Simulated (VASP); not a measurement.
# GaSe: excitons from the Bethe-Salpeter equation, part 2 of 3

Aim: the optical spectrum of GaSe with the electron-hole interaction. The cell has space group P6_3/mmc. The start is a cell from a database of measured crystal structures.

VASP 6.6.1, plane waves and PAW; the level of theory is named at each step.

So far. Step 2 (Ground state): The cell has a gap of 1.18 eV on mesh and path and a pressure of +3.0 GPa, which holds the misfit of the given cell and coordinates with this functional, and any error of cutoff, mesh and data sets. Spin-orbit coupling is left out, which can shift or reorder these edges. Forces of up to 1.2 eV/Å remain in these settings. Step 3 (Empty bands): WAVECAR now holds 440 bands for 76 electrons.

The database entry behind the starting cell differs from later determinations by our own check (a about 0.4 % short), so it need not match the best structure at ambient conditions.

## (4) G0W0

This step: G0W0 on PBE; plane waves and PAW (Ga_d_GW, Se_GW) (VASP 6.6.1).

G0W0 keeps orbitals and screening fixed and shifts each of the lowest NBANDSGW levels once. LWAVE keeps the quasiparticle levels in WAVECAR, and the W files hold the screened interaction for the next step.

The input, INCAR:

```
SYSTEM = GaSe
PREC = Accurate
ENCUT = 430
ISMEAR = 0
SIGMA = 0.01
LREAL = .FALSE.
GGA = PE
NBANDS = 440
ALGO = EVGW0
NELMGW = 1
ENCUTGW = 100
NOMEGA = 48
PRECFOCK = Fast
NBANDSGW = 48
LWAVE = .TRUE.
LCHARG = .FALSE.
```

The input, POSCAR:

```
GaSe
1.0
    3.7420000000      0.0000000000      0.0000000000
   -1.8710000000      3.2406670610      0.0000000000
    0.0000000000      0.0000000000     15.9190000000
Ga Se
4 4
Direct
    0.3333333333      0.6666666667      0.1770000000
    0.6666666667      0.3333333333      0.6770000000
    0.3333333333      0.6666666667      0.3230000000
    0.6666666667      0.3333333333      0.8230000000
    0.3333333333      0.6666666667      0.6000000000
    0.6666666667      0.3333333333      0.1000000000
    0.3333333333      0.6666666667      0.9000000000
    0.6666666667      0.3333333333      0.4000000000
```

The input, KPOINTS:

```
Automatic mesh
0
Gamma
6 6 1
0 0 0
```

The projector-augmented-wave data sets are Ga_d_GW and Se_GW (PBE family, release 64).

Started as:

```console
$ mpirun -np 8 vasp_std
```

The log of the run:

```text
[banner, memory and clock lines left out]
running    8 mpi-ranks, on    1 nodes
 distrk:  each k-point on    8 cores,    1 groups
 distr:  one band on    1 cores,    8 groups

 POSCAR found type information on POSCAR GaSe
 POSCAR found :  2 types and       8 ions
 [... a notice as in an earlier step ...]

|                                                                             |
|           W    W    AA    RRRRR   N    N  II  N    N   GGGG   !!!           |
|           W    W   A  A   R    R  NN   N  II  NN   N  G    G  !!!           |
|           W    W  A    A  R    R  N N  N  II  N N  N  G       !!!           |
|           W WW W  AAAAAA  RRRRR   N  N N  II  N  N N  G  GGG   !            |
|           WW  WW  A    A  R   R   N   NN  II  N   NN  G    G                |
|           W    W  A    A  R    R  N    N  II  N    N   GGGG   !!!           |
|                                                                             |
|     The default for ENCUTGWSOFT is different in this version of VASP.       |
|     please manually set ENCUTGWSOFT =100 in the INCAR file.                 |
|                                                                             |

 LDA part: xc-table for (Slater+PW92), standard interpolation
 found WAVECAR, reading the header
 POSCAR, INCAR and KPOINTS ok, starting setup
 FFT: planning ... GRIDC
 FFT: planning ... GRID_SOFT
 FFT: planning ... GRID
 reading WAVECAR
 the WAVECAR file was read successfully
 initial charge from wavefunction
 available memory per node:     77.89 GB, setting MAXMEM to     79762

 The Fermi energy was updated, please check that it is located mid-gap
 values below the HOMO (VB) or above the LUMO (CB) will cause erroneous energies
 E-fermi :   3.9295

 calculate exact exchange contribution
 the WAVEDER file was read successfully
energies w=
    0.000    0.000    0.514    0.000    1.027    0.000    1.535    0.000
    2.037    0.000    2.533    0.000    3.020    0.000    3.498    0.000
    3.967    0.000    4.428    0.000    4.881    0.000    5.326    0.000
    5.765    0.000    6.198    0.000    6.628    0.000    7.055    0.000
    7.482    0.000    7.909    0.000    8.340    0.000    8.776    0.000
    9.218    0.000    9.670    0.000   10.135    0.000   10.614    0.000
   11.112    0.000   11.633    0.000   12.181    0.000   12.761    0.000
   13.379    0.000   14.044    0.000   14.763    0.000   15.549    0.000
   16.413    0.000   17.376    0.000   18.458    0.000   19.688    0.000
   21.104    0.000   22.758    0.000   24.722    0.000   27.096    0.000
   30.031    0.000   33.754    0.000   38.635    0.000   45.311    0.000
   54.979    0.000   70.193    0.000   97.544    0.000  160.846    0.000
 responsefunction array rank=     456
 LDA part: xc-table for (Slater+PW92), standard interpolation

 min. memory requirement per mpi rank    462.0 MB, per node   3695.9 MB

 allocating   6 responsefunctions rank=   456
 shmem allocating  48 responsefunctions rank=   456
 response function shared by NCSHMEM nodes    1
 Doing            6  frequencies on each core in blocks of           48
NQ=   1    0.0000    0.0000    0.0000,
|.........|.........|.........|.........|.........|.........|.........|.........
 performed       1395000 updates of chi_q(r,r)
 total number of BLAS operations       1706.83 Gflops
NQ=   2    0.1667    0.0000    0.0000,
|.........|.........|.........|.........|.........|.........|.........|.........
 performed       3762000 updates of chi_q(r,r)
 total number of BLAS operations       5095.13 Gflops
NQ=   3    0.3333    0.0000    0.0000,
|.........|.........|.........|.........|.........|.........|.........|.........
 performed       6129000 updates of chi_q(r,r)
 total number of BLAS operations       8811.41 Gflops
NQ=   4    0.5000    0.0000    0.0000,
|.........|.........|.........|.........|.........|.........|.........|.........
 performed       7946000 updates of chi_q(r,r)
 total number of BLAS operations      11756.50 Gflops
NQ=   5    0.1667    0.1667    0.0000,
|.........|.........|.........|.........|.........|.........|.........|.........
 performed      10313000 updates of chi_q(r,r)
 total number of BLAS operations      15372.80 Gflops
NQ=   6    0.3333    0.1667    0.0000,
|.........|.........|.........|.........|.........|.........|.........|.........
 performed      12933000 updates of chi_q(r,r)
 total number of BLAS operations      19431.44 Gflops
NQ=   7    0.3333    0.3333    0.0000,
|.........|.........|.........|.........|.........|.........|.........|.........
 performed      14539000 updates of chi_q(r,r)
 total number of BLAS operations      21931.31 Gflops
 resolving degeneracies of screened two electron integrals

 calculate QP shifts <psi_nk| G(iteration)W_0 |psi_nk>: iteration 1
 writing wavefunctions
 entering main loop
```

Run time: 15 min. Hardware: 8 MPI ranks of AMD EPYC 7R43, shared host; peak memory 3.9 GiB.

Parts of OUTCAR (step 4):

```text
 Found      7 irreducible k-points:

   k-points           NKPTS =      7   k-points in BZ     NKDIM =     36   number of bands    NBANDS=    440

   NELECT =      76.0000    total number of electrons

 E-fermi :   3.9295

 QP shifts <psi_nk| G(iteration)W_0 |psi_nk>: iteration 1
 for sc-GW calculations column KS-energies equals QP-energies in previous step
 and V_xc(KS)=  KS-energies - (<T + V_ion + V_H > + <T+V_H+V_ion>^1  + <V_x>^1)
 k-point   1 :       0.0000    0.0000    0.0000
  band No.  KS-energies  QP-energies   sigma(KS)   V_xc(KS)     V^pw_x(r,r')   Z            occupation Imag(sigma)
    ...
     35       2.2834       1.7499     -13.2216     -12.5149     -14.8174       0.7548       2.0000       0.0752
     36       2.4243       1.9051     -13.2990     -12.6131     -14.8332       0.7570       2.0000       0.0728
     37       2.4243       1.9051     -13.2990     -12.6131     -14.8332       0.7570       2.0000       0.0728
     38       3.3374       2.8188     -12.8451     -12.1628     -14.0662       0.7600       2.0000       0.0624
     39       4.5215       5.0348     -10.3333     -10.9911      -6.8936       0.7803       0.0000      -0.0571
     40       5.5404       6.0363     -10.8097     -11.4535      -7.2334       0.7703       0.0000      -0.0626
     41       5.8170       6.2304      -9.9171     -10.4479      -6.0680       0.7789       0.0000      -0.0720
     42       5.8968       6.3227     -10.0385     -10.5855      -6.2026       0.7785       0.0000      -0.0703
    ...

 k-point   2 :       0.1667    0.0000    0.0000
  band No.  KS-energies  QP-energies   sigma(KS)   V_xc(KS)     V^pw_x(r,r')   Z            occupation Imag(sigma)
    ...
     35       1.8927       1.3287     -13.0379     -12.2868     -14.7227       0.7509       2.0000       0.0780
     36       2.0754       1.5267     -13.1574     -12.4296     -14.7751       0.7540       2.0000       0.0756
     37       2.1097       1.4824     -12.1047     -11.2732     -13.5534       0.7544       2.0000       0.0678
     38       3.0257       2.4926     -12.7420     -12.0403     -14.0157       0.7596       2.0000       0.0633
     39       5.8131       6.3549     -10.8735     -11.5823      -7.2489       0.7645       0.0000      -0.0639
     40       5.8756       6.1368      -9.4475      -9.7848      -5.6262       0.7744       0.0000      -0.0743
     41       6.1531       6.7052     -10.9782     -11.7052      -7.2310       0.7595       0.0000      -0.0689
     42       6.2201       6.5266      -9.7166     -10.1150      -5.8037       0.7694       0.0000      -0.0781
    ...

 k-point   3 :       0.3333    0.0000    0.0000
  band No.  KS-energies  QP-energies   sigma(KS)   V_xc(KS)     V^pw_x(r,r')   Z            occupation Imag(sigma)
    ...
     35       1.2823       0.6772     -12.8327     -12.0188     -14.6958       0.7435       2.0000       0.0853
     36       1.4966       0.9061     -12.9702     -12.1789     -14.7602       0.7462       2.0000       0.0822
     37       1.8372       1.2414     -12.0606     -11.2678     -13.5142       0.7516       2.0000       0.0702
     38       1.9713       1.3606     -12.3079     -11.4964     -13.8023       0.7526       2.0000       0.0703
     39       4.7397       4.8723      -9.0673      -9.2368      -5.5800       0.7825       0.0000      -0.0668
     40       5.2292       5.6484     -10.1836     -10.7257      -6.6428       0.7733       0.0000      -0.0630
     41       5.4576       5.6540      -9.7124      -9.9664      -6.1321       0.7732       0.0000      -0.0692
     42       5.7205       6.2019     -10.4917     -11.1183      -6.7804       0.7683       0.0000      -0.0676
    ...

[... 8 parts as in an earlier step ...]

[... 4 further parts left out ...]
```

This step gave:

- quasiparticle gap on the mesh: 1.887 eV
- smallest direct quasiparticle gap on the mesh: 2.216 eV
- gap of the starting orbitals on the mesh: 1.184 eV

GW takes the gap from 1.184 to 1.887 eV. The band edges change places after GW: the least gap now runs from band 38 at Γ to band 39 at (0.333, 0.333, 0), while the states that bound the starting gap (band 38 at Γ, band 39 at Γ) lie 2.216 eV apart. Spin-orbit coupling is left out. The value holds for 440 bands, ENCUTGW = 100 eV and this mesh, and isn't shown to be converged in them.

## (5) BSE, Tamm-Dancoff

This step: BSE on G0W0 on PBE; plane waves and PAW (Ga_d_GW, Se_GW) (VASP 6.6.1).

The Bethe-Salpeter equation adds the screened attraction of electron and hole to the quasiparticle pairs; ANTIRES = 0 leaves out the coupling to antiresonant pairs.

The input, INCAR:

```
SYSTEM = GaSe
PREC = Accurate
ENCUT = 430
ISMEAR = 0
SIGMA = 0.01
LREAL = .FALSE.
GGA = PE
NBANDS = 440
ALGO = BSE
NBANDSO = 5
NBANDSV = 4
OMEGAMAX = 25
NEDOS = 1000
CSHIFT = 0.1
PRECFOCK = Fast
LWAVE = .FALSE.
LCHARG = .FALSE.
ENCUTGW = 100
ANTIRES = 0
```

POSCAR is that of step 4.

KPOINTS is that of step 4.

Started as:

```console
$ mpirun -np 8 vasp_std
```

The log of the run:

```text
[banner, memory and clock lines left out]
running    8 mpi-ranks, on    1 nodes
 distrk:  each k-point on    8 cores,    1 groups
 distr:  one band on    1 cores,    8 groups

 POSCAR found type information on POSCAR GaSe
 POSCAR found :  2 types and       8 ions
|                                                                             |
|           W    W    AA    RRRRR   N    N  II  N    N   GGGG   !!!           |
|           W    W   A  A   R    R  NN   N  II  NN   N  G    G  !!!           |
|           W    W  A    A  R    R  N N  N  II  N N  N  G       !!!           |
|           W WW W  AAAAAA  RRRRR   N  N N  II  N  N N  G  GGG   !            |
|           WW  WW  A    A  R   R   N   NN  II  N   NN  G    G                |
|           W    W  A    A  R    R  N    N  II  N    N   GGGG   !!!           |
|                                                                             |
|     For optimal performance we recommend to set                             |
|       NCORE = 2 up to number-of-cores-per-socket                            |
|     NCORE specifies how many cores store one orbital (NPAR=cpu/NCORE).      |
|     This setting can greatly improve the performance of VASP for DFT.       |
|     The default, NCORE=1 might be grossly inefficient on modern             |
|     multi-core architectures or massively parallel machines. Do your        |
|     Unfortunately you need to use the default for GW and RPA                |
|     calculations (for HF NCORE is supported but not extensively tested      |
|     yet).                                                                   |
|                                                                             |

|                                                                             |
|           W    W    AA    RRRRR   N    N  II  N    N   GGGG   !!!           |
|           W    W   A  A   R    R  NN   N  II  NN   N  G    G  !!!           |
|           W    W  A    A  R    R  N N  N  II  N N  N  G       !!!           |
|           W WW W  AAAAAA  RRRRR   N  N N  II  N  N N  G  GGG   !            |
|           WW  WW  A    A  R   R   N   NN  II  N   NN  G    G                |
|           W    W  A    A  R    R  N    N  II  N    N   GGGG   !!!           |
|                                                                             |
|     The default for ENCUTGWSOFT is different in this version of VASP.       |
|     please manually set ENCUTGWSOFT =100 in the INCAR file.                 |
|                                                                             |

 LDA part: xc-table for (Slater+PW92), standard interpolation
 found WAVECAR, reading the header
 POSCAR, INCAR and KPOINTS ok, starting setup
 FFT: planning ... GRIDC
 FFT: planning ... GRID_SOFT
 FFT: planning ... GRID
 reading WAVECAR
 the WAVECAR file was read successfully
 initial charge from wavefunction
 available memory per node:     97.25 GB, setting MAXMEM to     99589

 The Fermi energy was updated, please check that it is located mid-gap
 values below the HOMO (VB) or above the LUMO (CB) will cause erroneous energies
 E-fermi :   3.7621

 the WAVEDER file was read successfully
 responsefunction array rank=     456

 min. memory requirement per mpi rank    230.6 MB, per node   1844.6 MB

 Doing            0  frequencies on each core in blocks of            0
 Found all WFULLXXXX.tmp files
 reading now WFULL0001.tmp
 reading now WFULL0002.tmp
 reading now WFULL0003.tmp
 reading now WFULL0004.tmp
 reading now WFULL0005.tmp
 reading now WFULL0006.tmp
 reading now WFULL0007.tmp
 parallelization over k-points
 Using distributed matrix
 Using distributed eigensolver
 allocating two-electron 4 orbital integral table    5    4    5    4
 BSE setting up matrix
 available memory per node:     97.22 GB, setting MAXMEM to     99551
 Calculate matrix elements of the BSE Hamiltonian:
 Workload is divided into blocks of two-electron 4 orbital integrals computed in
  parallel.
 Each block/integral has dimensions  of (   5,   4,   5,   4) orbitals
 Total number of blocks/integrals:                  666
 Number of spins:                                     1
 Number of kpoints:                                  36
 Spin channel:                                        1
  Number of blocks of unoccupied bands:               1
  Number of blocks of occupied bands:                 1
 Number of rows/columns of blocks:                   36

                                                        Time (sec)
               Integrals                 Ranks       Real         CPU
  [         1 -        288/       666]     8         1.68        0.00
  [       289 -        576/       666]     8         3.35        0.00
  [       577 -        648/       666]     6         3.85        0.00
  [       649 -        666/       666]     6         4.10        0.00

 BSE redistributing all elements
 BSE diagonalizing matrix PDSYEVX_ZHEEVX_DESC
 BSE calculating oscillator strength
```

It took 9.4 s on 8 MPI ranks; peak memory 3.2 GiB.

Parts of OUTCAR (step 5):

```text
   NELECT =      76.0000    total number of electrons

 E-fermi :   3.7621

[... 9 parts as in an earlier step ...]

[... 1 further part left out ...]
```

This step gave:

| Quantity | Value |
| --- | --- |
| lowest excitation | 1.981 eV |

The imaginary dielectric function has structure finer than the step of the table below, so its rows give means over 1 eV, whole bins alone (the curve runs from 0 to 25 eV). Peaks (eV: height): xx 2.9: 9.76, 4.2: 14.5, 4.6: 17.3, 4.9: 15.1, 5.7: 4.46; yy 2.9: 9.76, 4.2: 14.6, 4.6: 17.6, 4.9: 15.3, 5.7: 4.44; zz 2.0: 12.1, 3.9: 13.9, 4.8: 9.87, 6.6: 14.8, 7.1: 16.7.

From 5 filled and 4 empty bands alone, without any pair above OMEGAMAX = 25 eV, so strength is missing wherever others contribute; lines are broadened by CSHIFT, which also makes the tail under the first line. The imaginary dielectric function by photon energy; means over each step:

```csv
photon energy (eV),xx,yy,zz
1,0.0610,0.0614,0.193
2,0.293,0.294,3.53
3,3.83,3.84,0.797
4,8.75,8.82,7.08
5,9.95,10.1,7.75
6,1.91,1.90,2.87
7,0.335,0.336,7.83
8,0.0711,0.0716,0.458
9,0.0382,0.0385,0.106
10,0.0238,0.0240,0.0511
11,0.0162,0.0163,0.0305
12,0.0116,0.0117,0.0203
13,0.00863,0.00868,0.0144
14,0.00663,0.00666,0.0107
15,0.00520,0.00526,0.00819
16,0.00418,0.00422,0.00646
17,0.00340,0.00344,0.00518
18,0.00282,0.00285,0.00425
19,0.00236,0.00238,0.00352
20,0.00201,0.00202,0.00296
21,0.00172,0.00173,0.00250
22,0.00148,0.00149,0.00215
23,0.00128,0.00130,0.00185
24,0.00112,0.00114,0.00161
```

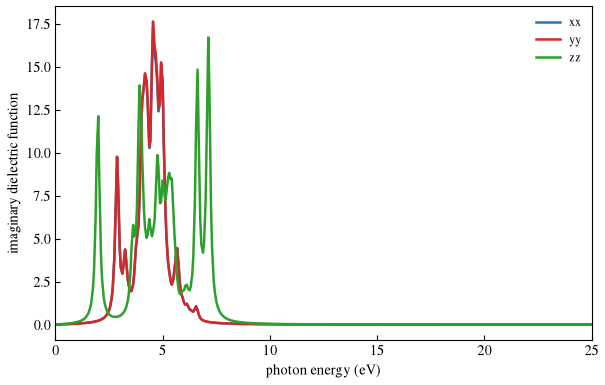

Imaginary dielectric function, plotted against photon energy.

Some of the lowest 40 states alone, with states under 2.5 meV apart joined, scaled to the strongest line shown. Exciton lines, with heights relative to the strongest:

```csv
position (eV),lines merged,oscillator strength
1.981,1,68
2.879,2,100
2.994,1,0.0
3.034,2,0.0
3.168,1,0.0
3.252,2,33
3.265,3,0.0
3.272,1,0.0
3.283,1,0.0
3.340,2,0.0
3.369,2,1.1
3.372,1,0.0
3.418,2,0.0
3.422,1,0.0
3.426,3,2.9
3.549,1,0.0
3.599,2,0.0
3.608,1,23
3.640,2,0.0
3.659,1,0.0
```

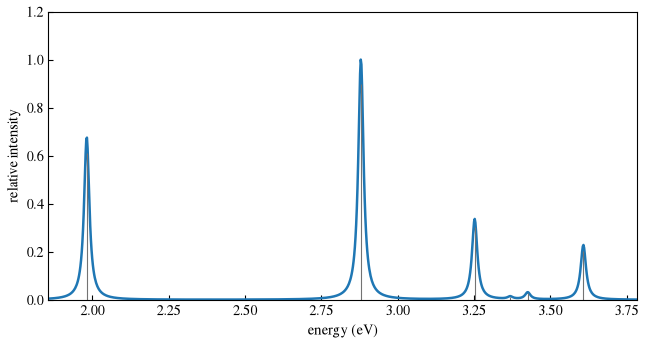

The exciton spectrum, broadened with Lorentzians of width 0.021 eV; bars mark the lines.

The lowest excitation lies at 1.981 eV, -235 meV against the direct gap of these orbitals, a distance that this coarse mesh makes far too large. Peak heights aren't converged with the mesh, least of all at the onset.

(Part 2 of 3 ends here.)

[Lines on the potential files, build, host, timing and source positions are cut from VASP's logs without a mark.]

[Logs are printed without paths, hosts, clocks, repeated set-up lines and the standing remarks that a program may print on its own settings, such as how far it seeks lower states.]

[Hosts, paths, dates, database ids (printed as entryN), source tags and the programs' standing remarks are cut or masked in the printed files.]

[Pressures printed for these runs are not shown converged in the cutoff: they can be off by several GPa and have the wrong sign.]

[In band tables of VASP the shares of atoms and orbitals are scaled to a sum of 1 inside the atoms' spheres.]
